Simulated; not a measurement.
# A series of single points on BN

System: BN (Cm, 2 atoms in the cell).
Method: DFT PBE+D3(BJ), scalar-relativistic, plane waves, PAW, PAW set soft_1, no spin polarisation.

The 5 runs differ only in the geometry, by a shift of atoms along one path in a fixed cell. The shift s is measured from run 3: B1 moves along the Cartesian direction (0.00, 0.00, −1.00), and N2 with it in fixed proportion. The structure derives from a Materials Project entry.

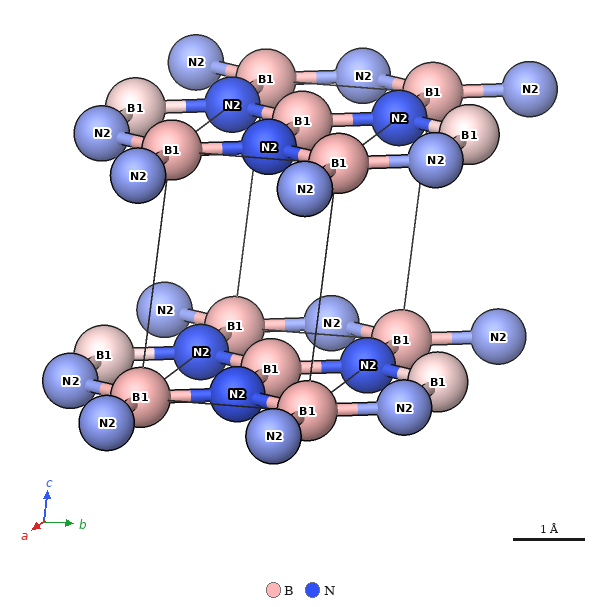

Figure 1. The structure of run 3 (ball-and-stick view of the cell 2 times as large as that of the calculation, set on its symmetry axes, seen slightly off an axis; neighbours outside the cell are drawn fainter; atoms are numbered from 1 in the order of the input).

**Input of run 3**
```yaml
crystal:
  lattice:
    - [1.2528150304, 0.723313095, 3.2955578494]
    - [-1.2528150304, 0.723313095, 3.2955578494]
    - [0.0, -1.4466261901, 3.2955578494]
  atoms:
    - { symbol: B, position: [1.027345439, 0.9858696242, 0.9858696242] }
    - { symbol: "N", position: [0.3113986045, 0.343407854, 0.343407854] }
basis:
  ecutwfc: 520.0
kpoints:
  mp_grid: { grid: [12, 12, 12] }
hamiltonian:
  xc: pbe
  pseudopotentials: { kind: paw, paw: { folder: soft_1 } }
  dispersion: d3bj
scf:
  occupations: { method: gaussian, width: 0.05 }
output:
  forces: true
  stress: true
  eigenvalues: true
```

Command:
```bash
dft run input.yaml --threads 1 --pin off --max-ram 2048MiB --backend cpu --events-out ev --progress --plain --runs-dir out
```

Lattice vectors (Å) and fractional positions of run 3:
```
   1.252815    0.723313    3.295558
  -1.252815    0.723313    3.295558
   0.000000   -1.446626    3.295558
B   1.027345  0.985870  0.985870
N   0.311399  0.343408  0.343408
```

Run 4 differs from it as follows:
```diff
-    - { symbol: B, position: [1.027345439, 0.9858696242, 0.9858696242] }
-    - { symbol: "N", position: [0.3113986045, 0.343407854, 0.343407854] }
+    - { symbol: B, position: [1.0231984426, 0.9817226277, 0.9817226277] }
+    - { symbol: "N", position: [0.3145990779, 0.3466083275, 0.3466083275] }
```

**Results, with one run withheld**

| run | shift s of B1 (Å) | free energy per atom, from the lowest run given (meV) | pressure (GPa) | gap on the mesh (eV) | force along the path (eV/Å) |
| --- | --- | --- | --- | --- | --- |
| 1 | −0.1230 | 138.96 | 0.07 | 3.67 | 4.549 |
| 2 | −0.0410 | 15.33 | 3.37 | 3.90 | 1.499 |
| 3 | 0.0000 | 0.00 | 3.84 | 3.83 | −0.003 |
| 4 | 0.0410 | ? | ? | ? | ? |
| 5 | 0.0820 | 62.19 | 2.34 | 3.52 | −3.050 |

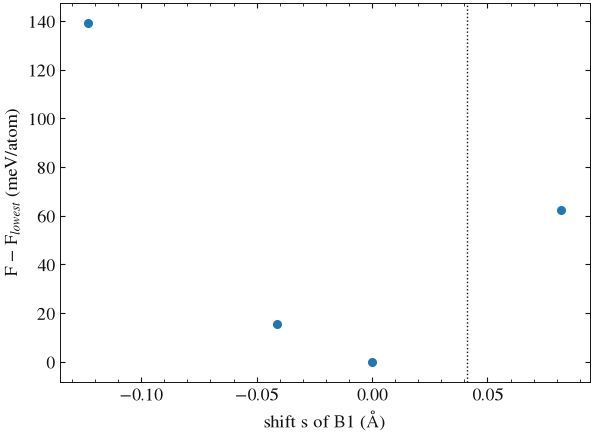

Figure 2. Free energy per atom of the runs given; the dotted line marks run 4.

Fit the runs given and predict run 4.

A quadratic polynomial in the coordinate, fitted to the 4 runs given, misses them by at most 0.01 meV per atom. With x = s + 0.0205, it reads F = 3.7938 − 374.47 x + 9211.8 x² (meV per atom). At run 4 it gives 15.61 meV per atom, and the run itself gives 15.49. The slope of the fit gives a force −dF/ds of −1.517 eV/Å along the path (summed over the atoms that move), and the printed forces give −1.512 eV/Å. The fit has its minimum at s = −0.0002 Å. The gap on the mesh lies between 3.52 eV (run 5) and 3.90 eV (run 2); run 4 has 3.72 eV. These are gaps of this functional on this mesh, which can miss the band edges; they aren't the measured gap.

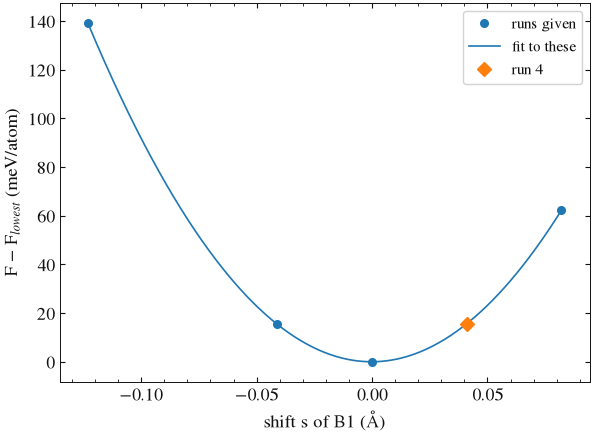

Figure 3. The fit and the withheld run.

**Output, shortened to warnings, some set-up lines, iterations and results (run 4)**
```
Basis set: ecut = 520 eV, 499 PW (Γ), FFT grids on a1−a3, a2−a3, a3, exchange–correlation on 40×40×54 points (8 copies of the dense FFT grid, shifted against one another)
Symmetry: 2 space group operations
k-points: 476 of 1728 (time reversal used)
Initial density: superposition of atomic densities (chi_scale 0.1, normalization cell, long waves kept (reshape's long-wave potential 0.01 eV rms))
[...]
SCF iter   1: F=—  HF=-543.838738 eV  |F-HF|=—  |Δ(HF+E_count)|=         —  Δρ=1.50e-1  dr2=3.93e0  ethr=3.10e-3  ⟨swp⟩=4.1  Hψ=25714  notcnv=0
SCF iter   2: F=—  HF=-542.595066 eV  |F-HF|=—  |Δ(HF+E_count)|=    1.24e0  Δρ=7.18e-2  dr2=5.06e-1  ethr=3.10e-3  ⟨swp⟩=3.0  Hψ=12936  notcnv=0
SCF iter   3: F=—  HF=-542.465432 eV  |F-HF|=—  |Δ(HF+E_count)|=   1.30e-1  Δρ=2.39e-2  dr2=5.88e-2  ethr=3.10e-3  ⟨swp⟩=2.3  Hψ=8563  notcnv=0
SCF iter   4: F=—  HF=-542.458068 eV  |F-HF|=—  |Δ(HF+E_count)|=   7.36e-3  Δρ=8.27e-3  dr2=6.70e-3  ethr=7.35e-4  ⟨swp⟩=2.0  Hψ=7120  notcnv=0
SCF iter   5: F=—  HF=-542.457908 eV  |F-HF|=—  |Δ(HF+E_count)|=   1.60e-4  Δρ=1.21e-3  dr2=1.33e-4  ethr=8.38e-5  ⟨swp⟩=2.7  Hψ=7190  notcnv=0
SCF iter   6: F=—  HF=-542.457942 eV  |F-HF|=—  |Δ(HF+E_count)|=   3.37e-5  Δρ=1.34e-4  dr2=1.57e-6  ethr=1.66e-6  ⟨swp⟩=2.0  Hψ=5719  notcnv=0
SCF iter   7: F=—  HF=-542.457940 eV  |F-HF|=—  |Δ(HF+E_count)|=   2.10e-6  Δρ=1.23e-5  dr2=2.44e-8  ethr=1.25e-9  ⟨swp⟩=6.6  Hψ=21443  notcnv=0
SCF iter   8: F=-542.457940 eV  HF=-542.457940 eV  |F-HF|=1.16e-10  |Δ(HF+E_count)|=   5.53e-9  Δρ=2.77e-6  dr2=7.95e-10  ethr=3.05e-10  ⟨swp⟩=2.1  Hψ=12927  notcnv=0
SCF 1 converged in 8 iterations: F = -542.457940 eV  dr2 = 7.95e-10
SCF converged after 8 iterations
Free energy (F): -542.457940 eV
Harris-Foulkes:  -542.457940 eV  (|F-HF|=1.16e-10)
Internal energy: -542.457940 eV  (E = F + TS)
E sigma→0 (E₀):  -542.457940 eV
Fermi energy:    6.664404 eV
--- Per-component energies (eV) ---
  E_band       = -18.472323
  E_kinetic    = 181.576465
  E_local      = -326.404079  (includes V_loc(G=0)·N_el)
  E_nonlocal   = 43.349008
  E_hartree    = 110.172405
  E_xc         = -92.002310
  E_vxc        = -113.469901  (∫ρ·V_xc dr)
  E_paw        = -207.106775  (= ΣΔE_a)
  E_vpaw       = -23.868834  (= ΣTr[D̂ρ^β])
  E_aug_tail   = -0.000026  (compensation charges beyond the density's cutoff)
  E_ewald      = -251.757895
  E_disp       = -0.284732  (pairwise vdW)
  E_smearing   = -0.000000  (= −TS)
  E_closure    = -0.000000  (closes the sum)
  Σ components = -542.457940   (vs F -542.457940, Δ=0.00e0)
--- Forces (eV/Å), atoms counted from 1 ---
  atom   1  B     -3.14713609    -1.81699987     0.85340278
  atom   2  N      3.14714174     1.81700313    -0.85341266
  max |Σ_I F_I| component: 9.88e-6 eV/Å
--- Stress (GPa, compression-positive) ---
        0.280445      -8.943021       2.059685
       -8.943021      10.606956       1.189160
        2.059683       1.189159      -0.419251
  P = ⅓ Tr σ = 3.4894 GPa (34.894 kbar)
```

Time and hardware: 5 timed runs behind this (PBE+D3(BJ) single point; inputs of 2 atoms) took 7.5 to 7.8 s of wall time each (median 7.6 s), on one thread of Intel Xeon Platinum 8488C (Sapphire Rapids). The hosts were shared, and the program was a development build.
